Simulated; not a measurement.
# Run report: CdTe, field-gradient calculation

System: CdTe (P-1, 4 atoms in the cell).
Method: DFT, PBE, PAW with the program's default frozen-core files, scalar-relativistic, no spin polarisation.

The structure derives from a Materials Project entry. It belongs to a series of runs on one base structure; here: equal xy, yz and zx shear strains of -2 %, PAW files. Figures and captions count atoms from 1; the log counts them from 0 in places.

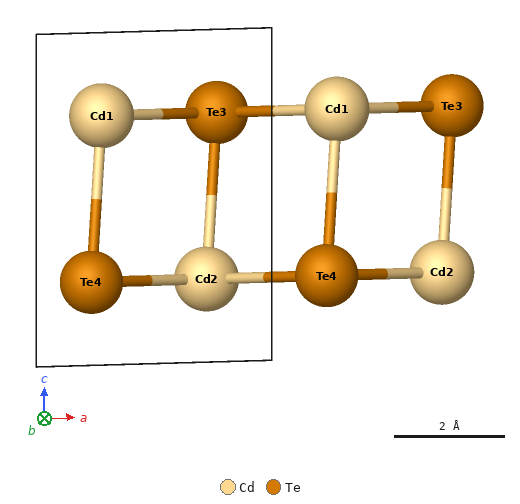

Fig. 1: The input geometry (ball-and-stick view of the cell of the calculation, set on other vectors, repeated 2 × 1 × 1, along the b axis; atoms are numbered from 1 in the order of the input). Near neighbours in the crystal (not all of them lie inside the picture): Cd has 6 Te at 3.03 to 3.16 Å; Te has 6 Cd at 3.03 to 3.16 Å.

## Summary

```csv
quantity,value
outcome,converged
space group (tolerance 0.01 Å),P-1 (2)
electrons treated,72
free energy,−30469.9449 eV
Fermi energy,9.803 eV
pressure,−0.25 GPa
field gradient V_zz (10²¹ V/m²),"Cd 0.69, Cd 0.69, Te −1.09, Te −1.09"
largest force (length of the vector),0.041 eV/Å
hardware,"1 thread of Intel Xeon (Granite Rapids), 64 GiB of memory available, shared host"
wall time,53 s
peak memory,1 GiB
```

## Notes

The program warns: the field gradients leave out spin–orbit coupling.

## Input file
```yaml
crystal:
  lattice:
    - [3.09623709, -3.12526191, 0.00029318]
    - [3.03434491, 3.06395609, -0.061599]
    - [-0.06090652, -0.06090652, 6.090652]
  atoms:
    - { symbol: Cd, position: [0.27703, 0.72297, 0.75] }
    - { symbol: Cd, position: [0.72297, 0.27703, 0.25] }
    - { symbol: Te, position: [0.766137, 0.233863, 0.75] }
    - { symbol: Te, position: [0.233863, 0.766137, 0.25] }
kpoints:
  mp_grid: { grid: [9, 9, 6] }
scf:
  occupations: { method: fermi_dirac, width: 0.05 }
hamiltonian:
  xc: pbe
  pseudopotentials: { kind: paw }
output:
  forces: true
  stress: true
  eigenvalues: true
  efg: { contact_densities: true }
  write_density: true
  write_potential: true
  elf: true
  volumetric_format: npy
```

Launch command:
```bash
dft run input.yaml --threads 1 --pin off --max-ram 4096MiB --backend cpu --events-out ev --progress --plain --runs-dir out
```

## What the program printed
```
Cd, Te: output.efg is read without spin–orbit coupling, which moves field gradients at and beside such atoms by some per cent and up to a factor of two; PAW files take it under magnetization.noncollinear and magnetization.spin_orbit
Engine: dft, x86_64-unknown-linux-gnu
Pseudopotentials: kind: paw
Pseudopotential: Cd, paw, valence charge 20, recommended cutoff 420 eV (normal), Cd.paw
Pseudopotential: Te, paw, valence charge 16, recommended cutoff 420 eV (normal), Te.paw
Functional definition: PBE
  parameter kappa = 0.804
  parameter beta = 0.06672455060314922
  exchange = pbe_x(kappa = kappa, mu = beta*pi^2/3)
  correlation = pbe_c(beta = beta)
Crystal: 4 atoms, lattice volume = 115.515 Å³
Basis set: ecut = 420 eV, 2277 PW (Γ), exchange–correlation on 60×60×90 points (8 copies of the dense FFT grid, shifted against one another)
Bands: 44, of which v1, the nominal top of the filled ones, is band 36 counted from 1 (35 counted from 0)
Symmetry: 2 space group operations
Space group: P-1 (ITA 2), of the structure as read, at distance tolerance 4.9e-5 Å
k-points: 244 of 486
Non-local potential: Cd, projectors of the file, l = 0: 3, l = 1: 2, l = 2: 2, l = 3: 1
Non-local potential: Te, projectors of the file, l = 0: 2, l = 1: 2, l = 2: 2, l = 3: 2
PAW form: soft (Blöchl's): semilocal exchange-correlation on the pseudo side does not see the compensation charge
PAW one-centre angular grid: Cd, 590 points (default); XC on 64 Gauss nodes
PAW one-centre angular grid: Te, 590 points (default); XC on 64 Gauss nodes
Initial density: superposition of atomic densities (neutral atoms: chi_scale 0, normalization atom), corrected by the library's trained network
Initial wavefunctions: pseudopotential atomic-orbital guess
Functional: x = pbe(κ = 0.804, μ = 0.2195149727645171), c = pbe(β = 0.06672455060314922)
SCF iter   1: F=—  HF=-30469.945290 eV  |F-HF|=—  |Δ(HF+E_count)|=         —  Δρ=1.29e-3  dr2=3.79e-3  ethr=1.77e-3  ⟨swp⟩=7.3  Hψ=42552  notcnv=0  defer=146
preconditioner: auto → LDOS  [metal: Δε(μ)=0.007 eV  Ē_g=11.307 eV  σ=0.050 eV  W_gap=0.03  n_scr=34 (ndim 8)  ℏωp=20.7 eV  f_vac=0.028  D(μ)=2.07/eV (n_scr^D=12)  β→1.0]
SCF iter   2: F=—  HF=-30469.944859 eV  |F-HF|=—  |Δ(HF+E_count)|=   4.31e-4  Δρ=3.63e-4  dr2=1.11e-4  ethr=5.26e-6  ⟨swp⟩=2.4  Hψ=17957  notcnv=0  defer=407
SCF iter   3: F=—  HF=-30469.944921 eV  |F-HF|=—  |Δ(HF+E_count)|=   6.19e-5  Δρ=2.37e-4  dr2=5.85e-5  ethr=1.55e-7  ⟨swp⟩=2.2  Hψ=19008  notcnv=0  defer=407
SCF iter   4: F=—  HF=-30469.944861 eV  |F-HF|=—  |Δ(HF+E_count)|=   5.98e-5  Δρ=5.00e-5  dr2=1.82e-6  ethr=8.12e-8  ⟨swp⟩=2.0  Hψ=18471  notcnv=0  defer=407
iter 5 did not close the SCF: its close was put off for the readings that it lacked (scf_convergence_deferred on its scf_iter line)
SCF iter   5: F=-30469.944862 eV  HF=-30469.944862 eV  |F-HF|=2.57e-8  |Δ(HF+E_count)|=   1.16e-6  Δρ=8.87e-6  dr2=7.15e-8  ethr=2.53e-9  ⟨swp⟩=2.0  Hψ=18980  notcnv=0  defer=407
SCF iter   6: F=-30469.944862 eV  HF=-30469.944862 eV  |F-HF|=3.86e-9  |Δ(HF+E_count)|=   5.74e-8  Δρ=3.00e-6  dr2=1.17e-8  ethr=9.93e-11  ⟨swp⟩=12.1  Hψ=76789  notcnv=0
SCF 1 converged in 6 iterations: F = -30469.944862 eV  dr2 = 1.17e-8
  greatest PAW one-centre occupation: 1.000 electrons in one spin orbital (limit 2), on the Cd atom at site 1 (counted from 0), in its partial waves of l = 0
SCF converged after 6 iterations
Free energy (F): -30469.944862 eV
Harris-Foulkes:  -30469.944862 eV  (|F-HF|=3.86e-9)
Internal energy: -30469.927998 eV  (E = F + TS)
E sigma→0 (E₀):  -30469.936430 eV
Entropy (-TS):   -0.016864 eV (-4.216 meV/atom)
Fermi energy:    9.802782 eV
--- Per-component energies (eV) ---
  E_band       = -1419.587805
  E_kinetic    = 1369.407854
  E_local      = -9251.232916  (includes V_loc(G=0)·N_el)
  E_nonlocal   = -553.149267
  E_hartree    = 4753.973688
  E_xc         = -601.036586
  E_vxc        = -650.210402  (∫ρ·V_xc dr)
  E_paw        = -17492.331673  (= ΣΔE_a)
  E_vpaw       = -1842.351361  (= ΣTr[D̂ρ^β])
  E_aug_tail   = -0.000335  (compensation charges beyond the density's cutoff)
  E_ewald      = -8695.558763
  E_smearing   = -0.016864  (= −TS)
  E_closure    = -0.000000  (closes the sum)
  Σ components = -30469.944862   (vs F -30469.944862, Δ=0.00e0)
--- Forces (eV/Å), atoms counted from 1 ---
  atom   1  Cd    -0.00298549     0.04048198     0.00020758
  atom   2  Cd     0.00298549    -0.04048198    -0.00020758
  atom   3  Te     0.00416555     0.03613842    -0.00778642
  atom   4  Te    -0.00416555    -0.03613842     0.00778642
  max |Σ_I F_I| component: 0.00e0 eV/Å
--- Stress (GPa, compression-positive) ---
       -0.351532       0.288182       0.305990
        0.288182      -0.406358       0.317549
        0.305990       0.317549      -0.002274
  P = ⅓ Tr σ = -0.2534 GPa (-2.534 kbar)
--- PAW observables at the nuclei: V_zz in 10²¹ V/m², potentials from the cell's mean, atoms counted from 1 ---
  atom   1  Cd V_zz =    +0.686977   η = 0.6898   by run symmetry: allowed
            electrostatic potential = -7706.724458 V   contact ρ = 1035917.454839 e/Å³
  atom   2  Cd V_zz =    +0.686977   η = 0.6898   by run symmetry: allowed
            electrostatic potential = -7706.724458 V   contact ρ = 1035917.454839 e/Å³
  atom   3  Te V_zz =    -1.089214   η = 0.2821   by run symmetry: allowed
            electrostatic potential = -8648.891113 V   contact ρ = 1468737.426995 e/Å³
  atom   4  Te V_zz =    -1.089214   η = 0.2821   by run symmetry: allowed
            electrostatic potential = -8648.891113 V   contact ρ = 1468737.426995 e/Å³
--- Band table (eV; the first three rows and the last of 244) ---
  k-point 0: bands = ["-92.4803", "-92.4803", "-53.5462", "-53.5461", "-53.5424", "-53.5423", "-53.5419", "-53.5417", "-26.3499", "-26.3497", "-26.3455", "-26.3450", "-26.3446", "-26.3437", "-26.3425", "-26.3422", "-26.3419", "-26.3401", "-1.6745", "-0.8571", "1.5408", "1.5546", "1.5693", "1.5908", "1.5974", "1.6037", "1.6075", "1.7101", "1.7135", "2.3445", "5.8444", "7.6878", "7.8988", "8.5393", "9.2816", "9.3378", "9.5566", "10.0783", "14.1035", "16.6935", "16.8200", "17.1850", "17.3993", "17.5396"]
  k-point 1: bands = ["-92.4803", "-92.4803", "-53.5462", "-53.5461", "-53.5424", "-53.5423", "-53.5419", "-53.5417", "-26.3499", "-26.3497", "-26.3454", "-26.3449", "-26.3446", "-26.3438", "-26.3424", "-26.3421", "-26.3418", "-26.3402", "-1.6020", "-0.8786", "1.5356", "1.5432", "1.5670", "1.5902", "1.5954", "1.6062", "1.6125", "1.7016", "1.7056", "2.1400", "6.0485", "7.7836", "7.9909", "8.4997", "8.8846", "9.1898", "9.3808", "11.1783", "14.1924", "16.2379", "16.3227", "16.5691", "16.8239", "17.9331"]
  k-point 2: bands = ["-92.4803", "-92.4803", "-53.5462", "-53.5461", "-53.5423", "-53.5423", "-53.5419", "-53.5417", "-26.3497", "-26.3496", "-26.3451", "-26.3448", "-26.3447", "-26.3441", "-26.3424", "-26.3422", "-26.3415", "-26.3406", "-1.4074", "-0.9697", "1.5003", "1.5511", "1.5724", "1.5818", "1.5872", "1.6236", "1.6278", "1.6789", "1.6828", "1.7746", "6.4650", "7.6204", "8.0528", "8.2556", "8.8488", "9.0354", "9.9674", "12.3164", "14.4610", "14.6672", "15.5494", "16.4654", "16.8432", "17.4770"]
  k-point 243: bands = ["-92.4803", "-92.4803", "-53.5462", "-53.5461", "-53.5424", "-53.5424", "-53.5418", "-53.5417", "-26.3497", "-26.3493", "-26.3455", "-26.3447", "-26.3445", "-26.3441", "-26.3418", "-26.3413", "-26.3412", "-26.3407", "-0.9024", "-0.7352", "1.4765", "1.4905", "1.5455", "1.5647", "1.5783", "1.5995", "1.6571", "1.6869", "1.6925", "1.7906", "5.2961", "5.6180", "7.8510", "8.4140", "8.9118", "9.2843", "12.2225", "12.3845", "13.8560", "14.0642", "15.3080", "15.7532", "16.0336", "16.6894"]
```

## File rho_z.tsv
```
# z_ang	rho[e/angstrom^3]
# format = dft-planar-average/11
# lattice	3.096237090	-3.125261910	0.000293180
# lattice	3.034344910	3.063956090	-0.061599000
# lattice	-0.060906520	-0.060906520	6.090652000
# sites	4
# site	48	3.005811011	1.303677137	4.523535991
# site	48	3.063864469	-1.425889477	1.505810189
# site	52	3.036082909	-1.723512711	4.553807889
# site	52	3.033592571	1.601300371	1.475538291
0.000000	8.311425e-2
0.135361	8.711322e-2
0.270723	9.981012e-2
0.406084	1.232813e-1
0.541445	1.621137e-1
0.676807	2.266384e-1
0.812168	3.471022e-1
0.947529	5.702584e-1
1.082891	9.145564e-1
1.218252	1.329413e0
1.353614	1.698223e0
1.488975	1.888141e0
1.624336	1.822504e0
1.759698	1.528414e0
1.895059	1.119426e0
2.030420	7.287725e-1
2.165782	4.435672e-1
2.301143	2.770865e-1
2.436504	1.899689e-1
2.571866	1.403245e-1
2.707227	1.098420e-1
2.842588	9.210067e-2
2.977950	8.388301e-2
3.113311	8.388301e-2
3.248673	9.210067e-2
3.384034	1.098420e-1
3.519395	1.403245e-1
3.654757	1.899689e-1
3.790118	2.770865e-1
3.925479	4.435672e-1
4.060841	7.287725e-1
4.196202	1.119426e0
4.331563	1.528414e0
4.466925	1.822504e0
4.602286	1.888141e0
4.737647	1.698223e0
4.873009	1.329413e0
5.008370	9.145564e-1
5.143732	5.702584e-1
5.279093	3.471022e-1
5.414454	2.266384e-1
5.549816	1.621137e-1
5.685177	1.232813e-1
5.820538	9.981012e-2
5.955900	8.711322e-2
```

## File v_z.tsv
```
# z_ang	v_es[eV]	v_tot[eV]
# format = dft-planar-average/11
# xc	pbe
# density_cutoff_ev	1680
# datasets	Cd=:simpson_from_first_knot:soft	Te=:simpson_from_first_knot:soft
# lattice	3.096237090	-3.125261910	0.000293180
# lattice	3.034344910	3.063956090	-0.061599000
# lattice	-0.060906520	-0.060906520	6.090652000
# sites	4
# site	48	3.005811011	1.303677137	4.523535991
# site	48	3.063864469	-1.425889477	1.505810189
# site	52	3.036082909	-1.723512711	4.553807889
# site	52	3.033592571	1.601300371	1.475538291
0.000000	1.290184e1	6.046469e0
0.135361	1.276400e1	5.825277e0
0.270723	1.233384e1	5.210088e0
0.406084	1.154237e1	4.045248e0
0.541445	1.019323e1	2.065694e0
0.676807	8.436454e0	-4.716436e-1
0.812168	6.824237e0	-2.952223e0
0.947529	5.781131e0	-4.883614e0
1.082891	5.407557e0	-6.081667e0
1.218252	5.544105e0	-6.614339e0
1.353614	5.883329e0	-6.731436e0
1.488975	6.103492e0	-6.710511e0
1.624336	6.024948e0	-6.723397e0
1.759698	5.711124e0	-6.706621e0
1.895059	5.430232e0	-6.419216e0
2.030420	5.517013e0	-5.577261e0
2.165782	6.217925e0	-4.008850e0
2.301143	7.577348e0	-1.762780e0
2.436504	9.330783e0	8.206353e-1
2.571866	1.093799e1	3.142219e0
2.707227	1.198869e1	4.705287e0
2.842588	1.257844e1	5.559915e0
2.977950	1.285929e1	5.978590e0
3.113311	1.285929e1	5.978590e0
3.248673	1.257844e1	5.559915e0
3.384034	1.198869e1	4.705287e0
3.519395	1.093799e1	3.142219e0
3.654757	9.330783e0	8.206353e-1
3.790118	7.577348e0	-1.762780e0
3.925479	6.217925e0	-4.008850e0
4.060841	5.517013e0	-5.577261e0
4.196202	5.430232e0	-6.419216e0
4.331563	5.711124e0	-6.706621e0
4.466925	6.024948e0	-6.723397e0
4.602286	6.103492e0	-6.710511e0
4.737647	5.883329e0	-6.731436e0
4.873009	5.544105e0	-6.614339e0
5.008370	5.407557e0	-6.081667e0
5.143732	5.781131e0	-4.883614e0
5.279093	6.824237e0	-2.952223e0
5.414454	8.436454e0	-4.716436e-1
5.549816	1.019323e1	2.065694e0
5.685177	1.154237e1	4.045248e0
5.820538	1.233384e1	5.210088e0
5.955900	1.276400e1	5.825277e0
```

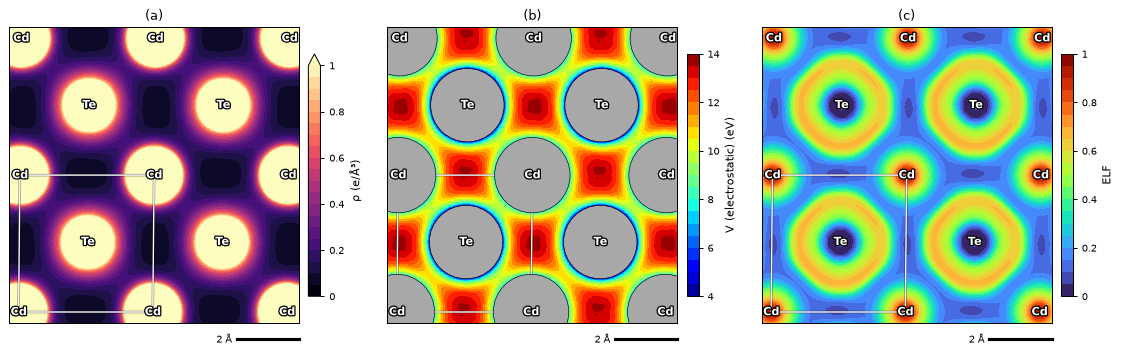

Fig. 2: (a) valence pseudo-density; (b) electrostatic potential energy of an electron; (c) ELF on the (001) plane of the conventional cell. Grey discs, where drawn, cover atomic cores. Atoms in the plane: Cd and Te. Cd–Te (3.03 Å): ρ at the midpoint is about 0.24 e/Å³; the ELF peaks at about 0.65 in the valence shell of Te, 1.2 Å from its nucleus, and drops to about 0.15 between the two atoms. Cd–Te (3.06 Å): ρ is about 0.22 e/Å³ halfway; the ELF peaks at about 0.65 in the valence shell of Te, 1.3 Å from its nucleus, and drops to about 0.15 between the two atoms. Cd–Te (3.16 Å): ρ at the midpoint is about 0.19 e/Å³; the ELF peaks at about 0.65 in the valence shell of Te, 1.3 Å from its nucleus, and drops to about 0.15 between the two atoms. Away from the nuclei the density in this plane falls to 0.05 e/Å³ at its lowest. The strong features right at Cd lie inside the PAW spheres (semicore, d or f shells) and say nothing about bonding. Outside the cores the potential energy rises away from the atoms and is highest about 2.1 Å from the nearest atoms; outside the discs it spans about 9 eV, and its zero is arbitrary. In a PAW calculation such maps are meaningful between the atoms, not at the nuclei.

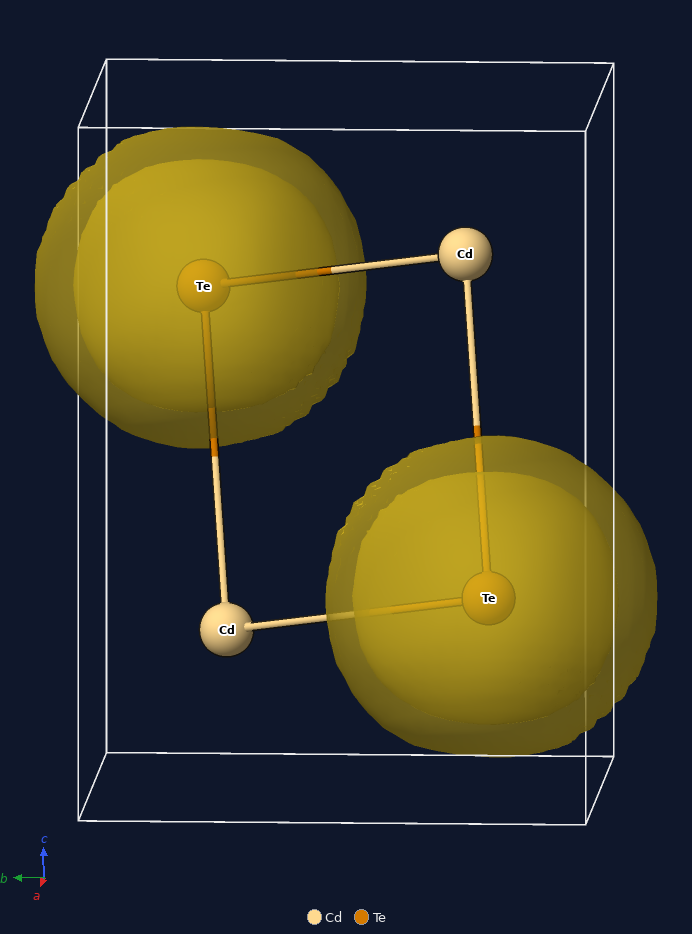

Fig. 3: Isosurface of the ELF at 0.6 (yellow), seen at an oblique angle. Only the valence region is drawn (cores and ρ < 0.01 e/Å³ removed). Sticks mark near contacts. The outline is the cell set on symmetry axes. Profiles from the grid: Cd–Te (3.03 Å): the ELF peaks at about 0.65 in the valence shell of Te, 1.2 Å from its nucleus, and drops to about 0.15 between the two atoms. Cd–Te (3.07 Å): the ELF peaks at about 0.65 in the valence shell of Te, 1.3 Å from its nucleus, and drops to about 0.15 between the two atoms.
